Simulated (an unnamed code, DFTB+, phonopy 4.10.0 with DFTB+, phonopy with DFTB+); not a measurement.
# CoSi2 (Fm-3m): cheap methods against DFT phonons, part 3 of 3

Aim: how near do cheap force models come to DFT for the phonons of CoSi2 (Fm-3m)?

unnamed code; DFT PBE, scalar-relativistic, plane waves, PAW (first level; the others are named where they enter).

So far, highest frequency (cm⁻¹): step 7 (from forces to phonons, DFTB+ GFN1-xTB) 469; step 11 (cell volume +7.4 %) 386.

The database entry behind the starting cell differs from later determinations by our own check (0.1 to 0.3 % short, probably kX units), so it need not match the best structure at ambient conditions.

### Step 12. The two compared: unnamed-code PBE and DFTB+ GFN1-xTB (own cell)

Modes are paired by rank here, not by symmetry.

Worked out from the results:

```yaml
root_mean_square_difference: 26.99 cm⁻¹
largest_difference: 62.41 cm⁻¹
root_mean_square_difference_on_the_path: 30.9 cm⁻¹
largest_difference_on_the_path: 85.3 cm⁻¹
```

The 12 of 33 modes that differ most. Frequencies side by side:

| q (reciprocal lattice) | mode | unnamed-code PBE (cm⁻¹) | DFTB+ GFN1-xTB (own cell) (cm⁻¹) |
| --- | --- | --- | --- |
| 0 0 0 | 4 | 330.9 | 306.8 |
| 0 0 0 | 5 | 330.9 | 306.8 |
| 0 0 0 | 6 | 330.9 | 306.8 |
| 0 0 0.3333 | 1 | 99.56 | 76 |
| 0 0 0.3333 | 2 | 99.56 | 76 |
| 0 0 0.3333 | 3 | 234.9 | 183 |
| 0 0.3333 0.3333 | 1 | 149.8 | 98.77 |
| 0 0.3333 0.3333 | 2 | 149.8 | 98.77 |
| 0 0.3333 0.3333 | 3 | 245 | 215.2 |
| 0 0.3333 -0.3333 | 1 | 146.7 | 98.71 |
| 0 0.3333 -0.3333 | 2 | 224 | 162.3 |
| 0 0.3333 -0.3333 | 3 | 240 | 177.6 |

Lines: unnamed-code PBE. Phonon branches along the path, in cm⁻¹:

| point | branch 1 | branch 2 | branch 3 | branch 4 | branch 5 | branch 6 | branch 7 | branch 8 | branch 9 |
| --- | --- | --- | --- | --- | --- | --- | --- | --- | --- |
| Γ | 0 | 0 | 0 | 331 | 331 | 331 | 332 | 332 | 332 |
| X | 183 | 183 | 262 | 272 | 272 | 285 | 376 | 378 | 378 |
| U | 161 | 227 | 243 | 261 | 282 | 314 | 367 | 371 | 378 |
| K | 161 | 227 | 243 | 261 | 282 | 314 | 367 | 371 | 378 |
| Γ | 0 | 0 | 0 | 331 | 331 | 331 | 332 | 332 | 332 |
| L | 109 | 109 | 280 | 306 | 306 | 332 | 344 | 354 | 354 |
| W | 194 | 229 | 229 | 257 | 273 | 342 | 342 | 371 | 384 |
| X | 183 | 183 | 262 | 272 | 272 | 285 | 376 | 378 | 378 |

The same for DFTB+ GFN1-xTB (own cell):

| point | branch 1 | branch 2 | branch 3 | branch 4 | branch 5 | branch 6 | branch 7 | branch 8 | branch 9 |
| --- | --- | --- | --- | --- | --- | --- | --- | --- | --- |
| Γ | 0 | 0 | 0 | 307 | 307 | 307 | 329 | 329 | 329 |
| X | 113 | 113 | 250 | 254 | 254 | 266 | 339 | 386 | 386 |
| U | 104 | 148 | 196 | 262 | 270 | 317 | 343 | 374 | 381 |
| K | 104 | 148 | 196 | 262 | 270 | 317 | 343 | 374 | 381 |
| Γ | 0 | 0 | 0 | 307 | 307 | 307 | 329 | 329 | 329 |
| L | 84 | 84 | 204 | 296 | 296 | 341 | 342 | 366 | 366 |
| W | 108 | 174 | 174 | 256 | 267 | 343 | 350 | 350 | 383 |
| X | 113 | 113 | 250 | 254 | 254 | 266 | 339 | 386 | 386 |

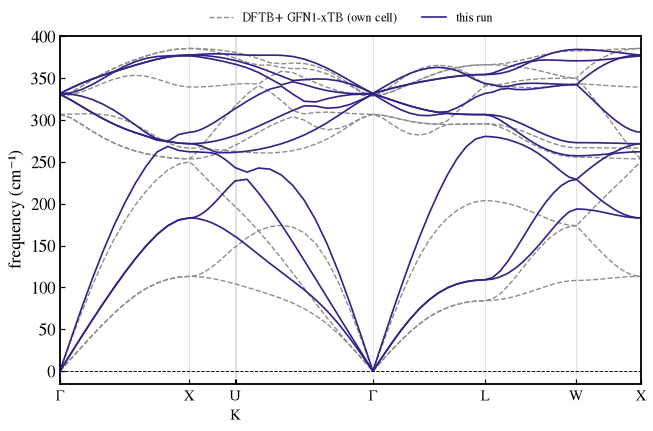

Phonon branches along the path; dashed: DFTB+ GFN1-xTB (own cell).

Differences on the mesh leave out the acoustic modes at Γ and count each listed wavevector once.

The largest difference on the solved modes is 62.4 cm⁻¹, 16 % of the first level's highest frequency, between 240 and 178 cm⁻¹ as paired by rank.

### Step 13. Relaxing the cell, DFTB+ GFN2-xTB

A level has its own equilibrium cell, which is sought here; levels that aren't relaxed below take the first one's cell. Extended tight binding keeps a minimal basis and fitted matrix elements, to save cost against DFT; its parameters were fitted to molecules.

This step: GFN2-xTB tight binding, periodic (DFTB+ 25.1).

File relax.py:

```python
import os
import numpy as np
from ase.io import read, write
from ase.units import Rydberg
from ase.calculators.dftb import Dftb
from ase.constraints import FixSymmetry
from ase.optimize import BFGS
from ase.filters import FrechetCellFilter

def calculator(label):
    return Dftb(label=label, directory=label, kpts={'size': (12, 12, 12), 'gamma': True}, Hamiltonian_='xTB', Hamiltonian_Method='GFN2-xTB', Hamiltonian_SCCTolerance=1e-8, Hamiltonian_MaxSCCIterations=200, Hamiltonian_Filling='Fermi { Temperature [K] = 1160 }', Hamiltonian_Mixer='Broyden { MixingParameter = 0.1 }')

atoms = read('POSCAR')
atoms.set_constraint(FixSymmetry(atoms))
atoms.calc = calculator('relax')
opt = BFGS(FrechetCellFilter(atoms), trajectory='relax.traj')
if not opt.run(fmax=0.002, steps=60):
    raise RuntimeError('relaxation not converged')
print('cell', atoms.cell.cellpar().round(4), 'volume per atom', round(atoms.get_volume() / len(atoms), 4))
atoms.set_constraint()
if not os.environ.get('OMPI_COMM_WORLD_RANK', '0').strip('0'):
    write('POSCAR_relaxed', atoms, format='vasp', direct=True, parallel=False)
```

File POSCAR:

```
Co Si
 1.0000000000000000
    -2.6798197573339388    0.0000000000000000    2.6798197573339388
     0.0000000000000000    2.6798197573339388    2.6798197573339388
    -2.6798197573339388    2.6798197573339388    0.0000000000000000
 Co  Si 
   1   2
Direct
  0.0000000000000000 -0.0000000000000000 -0.0000000000000000
  0.7500000000000001  0.7500000000000001  0.7500000000000001
  0.2500000000000000  0.2500000000000000  0.2500000000000000
```

Launch:

```
$ OMP_NUM_THREADS=2 python relax.py
```

What it wrote:

```text
Note: The following floating-point exceptions are signalling: IEEE_INVALID_FLAG IEEE_DIVIDE_BY_ZERO IEEE_OVERFLOW_FLAG IEEE_UNDERFLOW_FLAG IEEE_DENORMAL
ERROR STOP
      [clock times left out]
Step          Energy          fmax
BFGS:    0     -194.826706        1.817329
BFGS:    1     -194.949186        1.472201
ase.calculators.calculator.CalculationFailed: Calculator "dftb" failed with command "dftb+ > relax.out" failed in <dir> with error code 1
```

The run stopped without converging: “ase.calculators.calculator.CalculationFailed”.

The self-consistent cycle didn't settle within its iterations, so this level gives no phonons.

### Step 14. The ladder

Results and cost are set side by side.

No LO-TO term in any row. Ladder, by row:

| level | volume (Å³/atom) | highest (cm⁻¹) | mean of the real modes (cm⁻¹) | deepest imaginary point, path included (cm⁻¹; 0: none) | zero-point energy (eV/cell) | CPU time (s) |
| --- | --- | --- | --- | --- | --- | --- |
| unnamed-code PBE | 12.83 | 384.3 | 278.6 | 0 | 0.1554 | 158.4 |
| DFTB+ GFN1-xTB | 12.83 | 468.9 | 311.6 | 0 | 0.1739 | – |
| DFTB+ GFN1-xTB (own cell) | 13.78 | 385.5 | 260.5 | 0 | 0.1454 | – |

The highest mode spans 384.3 to 468.9 cm⁻¹ over the rows.

### Step 15. Summary of results

| Item | Value |
| --- | --- |
| space group after relaxation | Fm-3m |
| volume per atom | 12.8 Å³ |
| highest optical zone-centre mode (no LO-TO term) (first level) | 331.8 cm⁻¹ |
| lowest mode on the q mesh (acoustic ones at the zone centre apart) (first level) | 99.6 cm⁻¹ |
| zero-point energy per atom (first level) | 51.8 meV |
| heat capacity at 300 K (first level) | 21.3 J/(mol atoms K) |
| highest frequency, unnamed-code PBE | 384.3 cm⁻¹ |
| highest frequency, DFTB+ GFN1-xTB | 468.9 cm⁻¹ |
| highest frequency, DFTB+ GFN1-xTB (own cell) | 385.5 cm⁻¹ |

What this shows: In the first level's cell, DFTB+ GFN1-xTB misses unnamed-code PBE by 14 % of its highest frequency (root mean square). Each in its own relaxed cell, DFTB+ GFN1-xTB misses unnamed-code PBE by 7.0 % of its highest frequency (root mean square). With unnamed-code PBE, CoSi2 is stable on the wavevectors solved, and its spectrum reaches 384 cm⁻¹. Where modes are paired by rank, a crossing of modes can hide larger changes than these shares show. No phonons were obtained from DFTB+ GFN2-xTB. Fitted and semiempirical models are trusted only near the systems that they were fitted to. These are harmonic frequencies at zero temperature: anharmonic shifts and linewidths and thermal expansion are left out. In a metal the frequencies hang on the k mesh and the smearing, most of all near Kohn anomalies. The runs are without spin polarisation, although the cell has an odd electron count or an open d or f shell, so a magnetic state was not tested.

[Host names and launcher messages were left out of these logs when they were recorded.]

[Logs are printed without paths, hosts, clocks, repeated set-up lines and the standing remarks that a program may print on its own settings, such as how far it seeks lower states.]

[Hosts, paths, dates, database ids (printed as entryN), source tags and the programs' standing remarks are cut or masked in the printed files.]
